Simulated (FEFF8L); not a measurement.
# CoTe₂: extended fine structure at the Co K edge

Mattagamite (CoTe₂) in the orthorhombic space group Pnnm, a = 5.301 Å, b = 6.298 Å and c = 3.882 Å. The EXAFS of the Co atoms was computed with FEFF from the structure: scattering paths within 5.3 Å, amplitude factor 1. Left: the oscillations, weighted by k². Right: the size of their Fourier transform over k from 3 to 14.5 1/Å. Ticks at the foot mark the neighbours' distances.

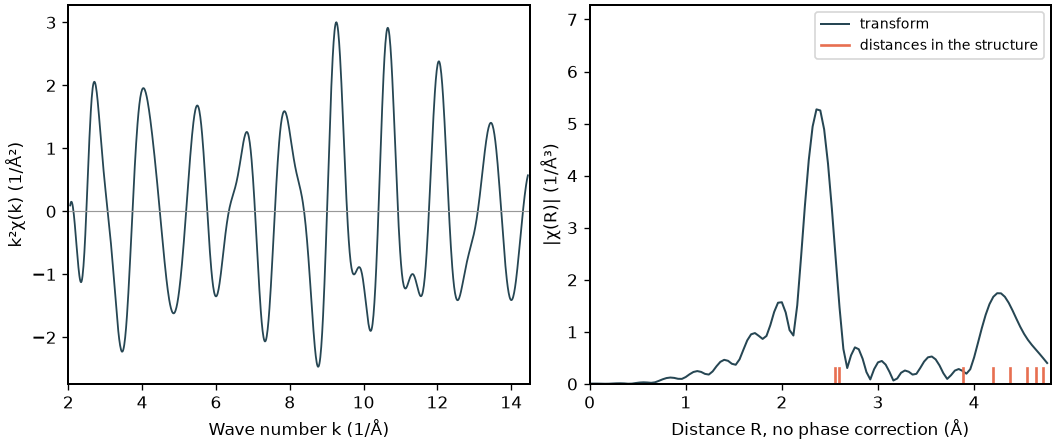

The nearest neighbours are six Te at 2.55 to 2.60 Å, two Co at 3.88 Å, two Te at 4.20 Å and four Te at 4.37 Å. The transform's peaks needn't stand at these distances: no phase correction is made, shells interfere, scattering over several neighbours adds peaks of its own, and a heavy neighbour alone can give two peaks. The highest peak lies at 2.38 Å. The damping is that of 20 K in a Debye model with an assumed Debye temperature of 210 K. One Debye temperature serves for all pairs, so stiff bonds are damped too much and soft ones too little.

The run (FEFF8L, EXAFS paths, CoTe2, core hole full) took 6.2 s on 1 thread of Arm Neoverse V2, shared host.
